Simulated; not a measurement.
# Migration path: V_Br in Na₃BrO

A Br vacancy in Na₃BrO (Pm3̄m), in a supercell of 40 atoms with charge +1. A path for a Br atom between two relaxed sites was found by the nudged elastic band method with three images, the highest of which climbs to the saddle (PBEsol). Points are images; the line only guides the eye.

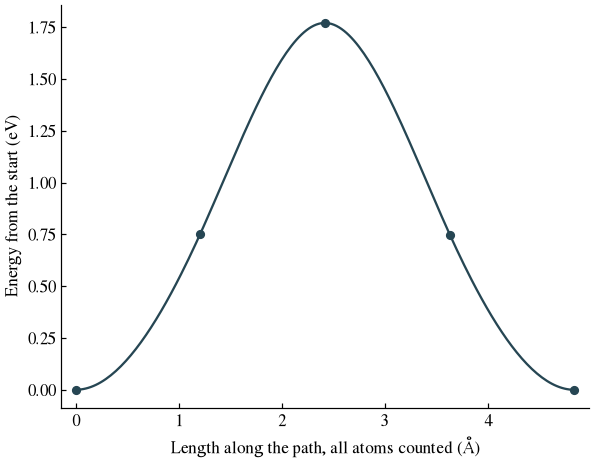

The barrier is 1.77 eV, the same both ways to within 0.01 eV. At the highest image the moving Br atom is 2.60 Å from its nearest neighbour, a Na atom, against 3.21 Å at the start. With an assumed attempt frequency of 10¹³ per second, that means practically no hops at 300 K. No image-charge correction is applied; it largely cancels along a path at fixed charge. Whether Na₃BrO takes this structure at room conditions isn't tested here.

Values given without a source come from calculations.

Cost of the run (nudged elastic band, PBEsol, Na24Br7O8, 39 atoms, charge +1, k-mesh 1×1×1, cutoff 420 eV): 2.2 min of wall time on 4 threads of Arm Neoverse V1, shared host.
